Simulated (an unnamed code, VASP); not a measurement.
# Cross-check of SiC (Moissanite 3C) between VASP and the unnamed code

Aim: how closely do two programs agree when they are given the same cell, functional and k mesh? The cell comes out of the VASP series on this material, whose earlier steps may have relaxed, scaled or displaced it; both programs get it as it stands.

Method: plane waves, with VASP 6.6.1 beside it; relaxation of cell and atoms at RPBE and zone-centre phonons at RPBE, in the unnamed code.

### 1. Set-up

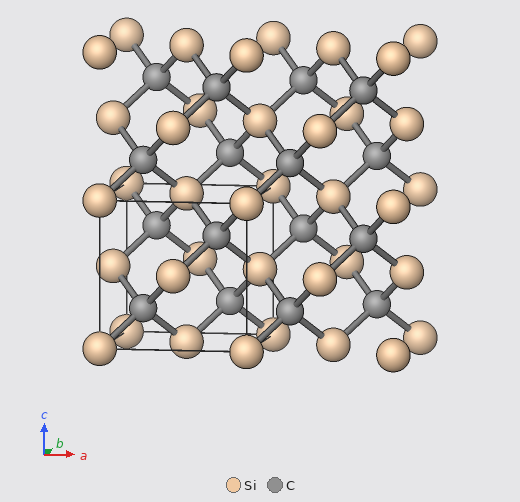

Start, viewed slightly off an axis; silicon light orange, carbon grey. 2×1×2 cells are drawn. This picture shows the conventional cell, with its axes. Bonds to atoms that aren't drawn are left out. Some periodic images of atoms are drawn too.

As a file:

```xyz
2
Lattice="0.0000 2.1993 2.1993 2.1993 0.0000 2.1993 2.1993 2.1993 0.0000" Properties=species:S:1:pos:R:3 pbc="T T T"
Si    0.0000    0.0000    0.0000
C     3.2989    3.2989    3.2989
```

### 2. VASP: relaxation of cell and atoms, RPBE

The relaxed volume is the usual yardstick between codes: its relative difference is about their pressure difference at one cell divided by the bulk modulus.

Lines of VASP's logs that name or quote its potential files are left out.

The input, INCAR:

```
SYSTEM = SiC
PREC = Accurate
ENCUT = 520
EDIFF = 1E-07
NELM = 100
ISMEAR = 0
SIGMA = 0.03
LREAL = .FALSE.
ALGO = Normal
GGA = RP
NBANDS = 10
LORBIT = 11
LWAVE = .FALSE.
LCHARG = .FALSE.
KPAR = 8
IBRION = 2
NSW = 50
ISIF = 3
EDIFFG = -0.002
```

The input, POSCAR:

```
SiC
1.0
    0.0000000000      2.1992930544      2.1992930544
    2.1992930544      0.0000000000      2.1992930544
    2.1992930544      2.1992930544      0.0000000000
Si C
1 1
Direct
    0.0000000000      0.0000000000      0.0000000000
    0.7500000000      0.7500000000      0.7500000000
```

The input, KPOINTS:

```
Automatic mesh
0
Gamma
12 12 12
0 0 0
```

Potentials, in the order of the species: Si and C (PBE family, release 64).

Launch:

```sh
> mpirun -np 8 vasp_std
```

Numbers of over 12 decimals in the logs are rounded to 6 here.

The program printed:

```text
[banner, memory and clock lines left out]
running    8 mpi-ranks, on    1 nodes
 distrk:  each k-point on    1 cores,    8 groups
 distr:  one band on    1 cores,    1 groups

 POSCAR found type information on POSCAR SiC
 POSCAR found :  2 types and       2 ions
|                                                                             |
|           W    W    AA    RRRRR   N    N  II  N    N   GGGG   !!!           |
|           W    W   A  A   R    R  NN   N  II  NN   N  G    G  !!!           |
|           W    W  A    A  R    R  N N  N  II  N N  N  G       !!!           |
|           W WW W  AAAAAA  RRRRR   N  N N  II  N  N N  G  GGG   !            |
|           WW  WW  A    A  R   R   N   NN  II  N   NN  G    G                |
|           W    W  A    A  R    R  N    N  II  N    N   GGGG   !!!           |
|                                                                             |
|     For optimal performance we recommend to set                             |
|       NCORE = 2 up to number-of-cores-per-socket                            |
|     NCORE specifies how many cores store one orbital (NPAR=cpu/NCORE).      |
|     This setting can greatly improve the performance of VASP for DFT.       |
|     The default, NCORE=1 might be grossly inefficient on modern             |
|     multi-core architectures or massively parallel machines. Do your        |
|     Unfortunately you need to use the default for GW and RPA                |
|     calculations (for HF NCORE is supported but not extensively tested      |
|     yet).                                                                   |
|                                                                             |

|                                                                             |
|               ----> ADVICE to this user running VASP <----                  |
|                                                                             |
|     You enforced a specific xc type in the INCAR file but a different       |
|     [... a line on the potential file left out ...]
|     I HOPE YOU KNOW WHAT YOU ARE DOING!                                     |
|                                                                             |

 LDA part: xc-table for (Slater+PW92), standard interpolation
 POSCAR, INCAR and KPOINTS ok, starting setup
 FFT: planning ... GRIDC
 FFT: planning ... GRID_SOFT
 FFT: planning ... GRID
 WAVECAR not read
 entering main loop
       N       E                     dE             d eps       ncg     rms          rms(c)
DAV:   1     0.405888494425E+01    0.40589E+01   -0.39462E+03  1512   0.666E+02
DAV:   2    -0.153817779740E+02   -0.19441E+02   -0.18460E+02  1874   0.109E+02
DAV:   3    -0.160296785111E+02   -0.64790E+00   -0.64619E+00  1744   0.171E+01
DAV:   4    -0.160325307417E+02   -0.28522E-02   -0.28519E-02  1646   0.136E+00
DAV:   5    -0.160325440478E+02   -0.13306E-04   -0.13306E-04  1654   0.909E-02    0.902E+00
DAV:   6    -0.143645948163E+02    0.16679E+01   -0.62811E+00  1498   0.120E+01    0.421E+00
DAV:   7    -0.143260729131E+02    0.38522E-01   -0.36332E-01  1710   0.370E+00    0.187E+00
DAV:   8    -0.143240462572E+02    0.20267E-02   -0.19032E-02  1496   0.105E+00    0.189E-01
DAV:   9    -0.143245744226E+02   -0.52817E-03   -0.16708E-03  1802   0.272E-01    0.139E-01
DAV:  10    -0.143247775141E+02   -0.20309E-03   -0.34249E-04  1574   0.129E-01    0.221E-02
DAV:  11    -0.143247814603E+02   -0.39462E-05   -0.65209E-05  1632   0.444E-02    0.522E-03
DAV:  12    -0.143247824281E+02   -0.96775E-06   -0.26319E-06  1562   0.119E-02    0.157E-03
DAV:  13    -0.143247824475E+02   -0.19407E-07   -0.16299E-07  1594   0.305E-03
   1 F= -.14324782E+02 E0= -.14324782E+02  d E =-.143248E+02
 curvature:   0.00 expect dE= 0.000E+00 dE for cont linesearch  0.000E+00
 trial: gam= 0.00000 g(F)=  0.734E-48 g(S)=  0.724E-06 ort = 0.000E+00 (trialstep = 0.100E+01)
 search vector abs. value=  0.724E-06
 reached required accuracy - stopping structural energy minimisation
```

OUTCAR, selected parts (step 2):

```text
ion  position               nearest neighbor table
   1  0.000  0.000  0.000-   2 1.90   2 1.90   2 1.90   2 1.90
   2  0.750  0.750  0.750-   1 1.90   1 1.90   1 1.90   1 1.90

  LATTYP: Found a face centered cubic cell.
 ALAT       =     4.3985861088

 Subroutine GETGRP returns: Found 24 space group operations
 (whereof 24 operations were pure point group operations)

The static configuration has the point symmetry T_d .

 Found     72 irreducible k-points:

   k-points           NKPTS =     72   k-points in BZ     NKDIM =     72   number of bands    NBANDS=     10

   dimension x,y,z NGX =    24 NGY =   24 NGZ =   24
   dimension x,y,z NGXF=    48 NGYF=   48 NGZF=   48

   ENCUT  =  520.0 eV  38.22 Ry    6.18 a.u.   5.78  5.78  5.78*2*pi/ulx,y,z

   NELECT =       8.0000    total number of electrons

 k-points in reciprocal lattice and weights: Automatic mesh
   0.00000000  0.00000000  0.00000000       0.001
   0.08333333  0.00000000  0.00000000       0.005
   0.16666667  0.00000000  0.00000000       0.005
   0.25000000  0.00000000  0.00000000       0.005
   0.33333333  0.00000000  0.00000000       0.005
   0.41666667  0.00000000  0.00000000       0.005
   0.50000000  0.00000000  0.00000000       0.002
   0.08333333  0.08333333  0.00000000       0.003
   0.16666667  0.08333333  0.00000000       0.014
[...]
-0.33333333  0.50000000  0.16666667       0.007
  -0.25000000  0.50000000  0.25000000       0.003

 average (electrostatic) potential at core
       1 -80.8870       2 -45.2646

 E-fermi :   8.0070

 k-point     1 :       0.0000    0.0000    0.0000
  band No.  band energies     occupation
      1      -7.3187      2.00000
      2       7.8853      2.00000
      3       7.8853      2.00000
      4       7.8853      2.00000
      5      13.8100      0.00000
      6      15.0495      0.00000
      7      15.0495      0.00000
      8      15.0495      0.00000
      9      22.1725      0.00000
    ...

 k-point     2 :       0.0833    0.0000    0.0000
  band No.  band energies     occupation
      1      -7.1862      2.00000
      2       7.1590      2.00000
      3       7.7916      2.00000
      4       7.7916      2.00000
      5      14.0823      0.00000
      6      15.1819      0.00000
      7      15.2221      0.00000
      8      15.2221      0.00000
      9      21.4641      0.00000
    ...

 k-point     3 :       0.1667    0.0000    0.0000
  band No.  band energies     occupation
      1      -6.7926      2.00000
      2       5.5319      2.00000
      3       7.5599      2.00000
      4       7.5599      2.00000
      5      14.0121      0.00000
      6      15.5615      0.00000
      7      15.5615      0.00000
      8      16.0345      0.00000
      9      20.7021      0.00000
    ...

  Total       -0.0031631     -0.0031631     -0.0031631      0.0000000      0.0000000      0.0000000
  in kB       -0.2381999     -0.2381999     -0.2381999      0.0000000      0.0000000      0.0000000
  external PRESSURE =      -0.2381999 kB  Pullay stress =       0.0000000 kB

  energy-cutoff  :      520.00
  volume of cell :       21.28
      direct lattice vectors                 reciprocal lattice vectors
     0.000000000  2.199293054  2.199293054    -0.227345782  0.227345782  0.227345782
     2.199293054  0.000000000  2.199293054     0.227345782 -0.227345782  0.227345782
     2.199293054  2.199293054  0.000000000     0.227345782  0.227345782 -0.227345782

 POSITION                                       TOTAL-FORCE (eV/Angst)
 -----------------------------------------------------------------------------------
      0.00000      0.00000      0.00000        -0.000000     -0.000000     -0.000000
      3.29894      3.29894      3.29894         0.000000      0.000000      0.000000
 -----------------------------------------------------------------------------------
    total drift:                               -0.000000     -0.000000     -0.000000

  FREE ENERGIE OF THE ION-ELECTRON SYSTEM (eV)
  ---------------------------------------------------
  free  energy   TOTEN  =       -14.3247824475 eV

  energy  without entropy=      -14.3247824475  energy(sigma->0) =      -14.32478245

 reached required accuracy - stopping structural energy minimisation

 total charge
# of ion       s       p       d       tot
------------------------------------------
    1        0.706   0.951   0.000   1.657
    2        0.842   1.681   0.000   2.523
--------------------------------------------------
tot          1.548   2.632   0.000   4.180

[... 3 further parts left out ...]
```

CONTCAR:

```
SiC
   1.00000000000000
     0.0000000000000000    2.1992930544000000    2.1992930544000000
     2.1992930544000000    0.0000000000000000    2.1992930544000000
     2.1992930544000000    2.1992930544000000    0.0000000000000000
  Si              C
     1     1
Direct
     0.0000000000000000    0.0000000000000000    0.0000000000000000
     0.7500000000000000    0.7500000000000000    0.7500000000000000
```

### 3. The unnamed code: relaxation of cell and atoms, RPBE

The unnamed code runs on its default PAW (the set named soft_2) files.

The same cell, functional, mesh and smearing now go to the unnamed code, which takes its cutoff from its data sets.

The input, input.yaml:

```yaml
crystal:
  lattice:
    - [0.0, 2.1992930544, 2.1992930544]
    - [2.1992930544, 0.0, 2.1992930544]
    - [2.1992930544, 2.1992930544, 0.0]
  atoms:
    - { symbol: Si, position: [0.0, 0.0, 0.0] }
    - { symbol: C, position: [0.75, 0.75, 0.75] }
hamiltonian:
  xc: rpbe
  pseudopotentials: { kind: paw }
kpoints:
  mp_grid: { grid: [12, 12, 12] }
scf:
  occupations: { method: gaussian, width: 0.03 }
relax:
  f_tol: 0.01
  max_steps: 60
  cell: { stress_tol: 0.05 }
output:
  forces: true
  stress: true
```

Launch:

```sh
> dft run input.yaml --threads 4 --pin off --max-ram 9216MiB --backend cpu --events-out ev --progress --plain --runs-dir out
```

The program printed:

```text
Engine: dft, aarch64-unknown-linux-gnu
Pseudopotentials: kind: paw
Pseudopotential: Si, paw, valence charge 4, recommended cutoff 420 eV (normal), Si.paw
Pseudopotential: C, paw, valence charge 4, recommended cutoff 420 eV (normal), C.paw
Functional definition: RPBE
  parameter kappa = 0.804
  parameter beta = 0.066725
  exchange = rpbe_x(kappa = kappa, mu = beta*pi^2/3)
  correlation = pbe_c(beta = beta)
Crystal: 2 atoms, lattice volume = 21.275 Å³
Basis set: ecut = 420 eV, 411 PW (Γ), exchange–correlation on 48×48×48 points (8 copies of the dense FFT grid, shifted against one another)
Bands: 8, of which v1, the nominal top of the filled ones, is band 4 counted from 1 (3 counted from 0)
Symmetry: 24 space group operations
Space group: F-43m (ITA 216), of the structure as read, at distance tolerance 2.8e-5 Å
k-points: 72 of 1728 (time reversal used)
Non-local potential: Si, projectors of the file, l = 0: 2, l = 1: 2, l = 2: 2
Non-local potential: C, projectors of the file, l = 0: 2, l = 1: 2, l = 2: 1
PAW form: soft (Blöchl's): semilocal exchange-correlation on the pseudo side does not see the compensation charge
PAW frozen core: Si, regenerated for the run's functional, and the local potential with it (the file was generated under x = pbe(κ = 0.804, μ = 0.219515), c = pbe(β = 0.066725))
PAW frozen core: C, regenerated for the run's functional, and the local potential with it (the file was generated under x = pbe(κ = 0.804, μ = 0.219515), c = pbe(β = 0.066725))
PAW one-centre angular grid: Si, 110 points (default); XC on 64 Gauss nodes
PAW one-centre angular grid: C, 110 points (default); XC on 64 Gauss nodes
Initial density: superposition of atomic densities (neutral atoms: chi_scale 0, normalization atom), corrected by the library's trained network
Initial wavefunctions: pseudopotential atomic-orbital guess
Functional: x = rpbe, c = pbe(β = 0.066725)
SCF iter   1: F=—  HF=-891.482902 eV  |F-HF|=—  |Δ(HF+E_count)|=         —  Δρ=3.49e-3  dr2=1.63e-3  ethr=1.77e-3  ⟨swp⟩=6.0  Hψ=4771  notcnv=0
preconditioner: auto → none  [insulator: Δε(μ)=1.371 eV  Ē_g=13.846 eV  σ=0.030 eV  W_gap=1.00  n_scr=0 (ndim 8)  ℏωp=22.8 eV  f_vac=0.000  D(μ)=0.00/eV (n_scr^D=0)  ε∞_Penn≈3.7]
SCF iter   2: F=—  HF=-891.482619 eV  |F-HF|=—  |Δ(HF+E_count)|=   2.83e-4  Δρ=1.19e-3  dr2=1.98e-4  ethr=2.03e-5  ⟨swp⟩=2.7  Hψ=1522  notcnv=0
SCF iter   3: F=—  HF=-891.482599 eV  |F-HF|=—  |Δ(HF+E_count)|=   1.98e-5  Δρ=5.69e-4  dr2=2.71e-5  ethr=2.48e-6  ⟨swp⟩=2.1  Hψ=867  notcnv=0
SCF iter   4: F=—  HF=-891.482605 eV  |F-HF|=—  |Δ(HF+E_count)|=   5.63e-6  Δρ=7.13e-5  dr2=5.13e-7  ethr=3.39e-7  ⟨swp⟩=2.7  Hψ=921  notcnv=0
iter 5 did not close the SCF: its close was put off for the readings that it lacked (scf_convergence_deferred on its scf_iter line)
SCF iter   5: F=-891.482606 eV  HF=-891.482606 eV  |F-HF|=7.55e-9  |Δ(HF+E_count)|=   8.15e-7  Δρ=1.08e-5  dr2=2.63e-8  ethr=6.42e-9  ⟨swp⟩=2.0  Hψ=854  notcnv=0
SCF iter   6: F=-891.482606 eV  HF=-891.482606 eV  |F-HF|=4.01e-10  |Δ(HF+E_count)|=   4.25e-9  Δρ=1.16e-6  dr2=1.84e-10  ethr=3.28e-10  ⟨swp⟩=2.2  Hψ=2006  notcnv=0
SCF 1 converged in 6 iterations: F = -891.482606 eV  dr2 = 1.84e-10
  greatest PAW one-centre occupation: 0.646 electrons in one spin orbital (limit 2), on the C atom at site 1 (counted from 0), in its partial waves of l = 0
relax step   1: F+E_penalty+E_count = -891.48260571 eV  Δ(F+E_penalty+E_count) = +0.000e0 eV  max|allowed force component| = 4.626e-16 eV/Å  Δτ_max = 0.0000 Å  P = +0.446 GPa  Ω = 21.275 Å³  (6 SCF iters, dr2 threshold 1.00e-7 eV, accepted)
[...]
relax step   2: F+E_penalty+E_count = -891.48261983 eV  Δ(F+E_penalty+E_count) = -1.412e-5 eV  max|allowed force component| = 1.203e-16 eV/Å  Δτ_max = 0.0000 Å  P = +0.206 GPa  Ω = 21.300 Å³  energy of the carried Pulay correction = -3.569e-5 eV  (3 SCF iters, dr2 threshold 2.00e-7 eV, accepted)
[...]
relax step   3: F+E_penalty+E_count = -891.48260273 eV  Δ(F+E_penalty+E_count) = +1.710e-5 eV  max|allowed force component| = 6.939e-17 eV/Å  Δτ_max = 0.0000 Å  P = +0.000 GPa  Ω = 21.321 Å³  energy of the carried Pulay correction = -6.631e-5 eV  (4 SCF iters, dr2 threshold 1.06e-7 eV, accepted)
[...]
relax step   4: F+E_penalty+E_count = -891.48268378 eV  Δ(F+E_penalty+E_count) = -8.105e-5 eV  max|allowed force component| = 1.064e-16 eV/Å  Δτ_max = 0.0000 Å  P = +0.006 GPa  Ω = 21.321 Å³  stress off target by 5.84e-3 GPa  SCF on the basis re-selected at this cell (its energy is not comparable with the rows above)  (4 SCF iters)
basis re-selected at this cell: Δ(F+E_penalty+E_count) = -8.105e-5 eV, ΔP = +0.006 GPa vs the last step (what re-selecting the basis moved, of the pressure what is left beyond the Pulay correction that the steps carried, after the strain that the cell walked since its last selection, with what the two solves' SCF thresholds leave and, on support functions, any second-order correction that the steps lacked; it is no m [...]
SCF converged after 4 iterations
Free energy (F): -891.482684 eV
Harris-Foulkes:  -891.482684 eV  (|F-HF|=2.05e-12)
Internal energy: -891.482684 eV  (E = F + TS)
E sigma→0 (E₀):  -891.482684 eV
Fermi energy:    9.908217 eV
--- Per-component energies (eV) ---
  E_band       = 27.059058
  E_kinetic    = 134.025616
  E_local      = -105.054356  (includes V_loc(G=0)·N_el)
  E_nonlocal   = 50.328351
  E_hartree    = 32.365266
  E_xc         = -105.150503
  E_vxc        = -108.631041  (∫ρ·V_xc dr)
  E_paw        = -616.003052  (= ΣΔE_a)
  E_vpaw       = -8.340062  (= ΣTr[D̂ρ^β])
  E_aug_tail   = 0.000012  (compensation charges beyond the density's cutoff)
  E_ewald      = -281.955219
  E_core_change = -0.038798  (= ΣΔE_core)
  E_smearing   = -0.000000  (= −TS)
  E_closure    = -0.000000  (closes the sum)
  Σ components = -891.482684   (vs F -891.482684, Δ=0.00e0)
--- Forces (eV/Å), atoms counted from 1 ---
  atom   1  Si     0.00000000    -0.00000000     0.00000000
  atom   2  C      0.00000000     0.00000000    -0.00000000
  max |Σ_I F_I| component: 1.30e-16 eV/Å
--- Stress (GPa, compression-positive) ---
        0.005836      -0.000000      -0.000000
       -0.000000       0.005836       0.000000
       -0.000000       0.000000       0.005836
  P = ⅓ Tr σ = 0.0058 GPa (0.058 kbar)
--- Relaxed structure (3 steps of the walk, 3 accepted, 1 SCFs on fresh bases) ---
  F+E_penalty+E_count = -891.48268378 eV   max|allowed force component| = 1.064e-16 eV/Å   (the final SCF, on the basis selected at the relaxed cell)
  cell:  # Å, volume = 21.3210 Å³
    - [0, 2.200860, 2.200860]
    - [2.200860, 0, 2.200860]
    - [2.200860, 2.200860, 0]
  atoms:
    - { symbol: Si, position: [0, 0, 0] }
    - { symbol: C, position: [0.750000, 0.750000, 0.750000] }
```

The job ended after 1.8 s (4 threads of Arm Neoverse V1, shared host; peak memory 0.3 GiB; 5.9 s of CPU time).

### 4. Differences

Known differences besides the PAW data sets themselves: both relaxations stop at a tolerance, which leaves soft axes loose, and VASP keeps its plane-wave basis; the cutoff is 420 eV in the unnamed code and 520 eV in VASP; the unnamed code makes its cores anew for this functional, VASP keeps those of its PBE data sets; VASP leaves aspherical gradient terms in its spheres out (LASPH is not set), the unnamed code keeps them; the unnamed code adds a Pulay correction to the stress that steers its cell, VASP none. Total energies have different zeros and are not compared.

Both answers:

| quantity | unnamed code | VASP | difference |
| --- | --- | --- | --- |
| volume (Å³) | 21.32 | 21.28 | +0.21 % |
| edge a after relaxation, in the typed setting (Å) | 3.112 | 3.110 | +0.07 % |

The walks stopped with 0.01 GPa left in the unnamed code and -0.02 GPa in VASP; each walk ends within a tolerance, so the volume difference is uncertain by about these residues over the bulk modulus, most in soft cells.

(Part 1 of 2 ends here.)

[Lines on the potential files, build, host, timing and source positions are cut from VASP's logs without a mark.]

[Logs are printed without paths, hosts, clocks, repeated set-up lines and the standing remarks that a program may print on its own settings, such as how far it seeks lower states.]

[Hosts, paths, dates, database ids (printed as entryN), source tags and the programs' standing remarks are cut or masked in the printed files.]
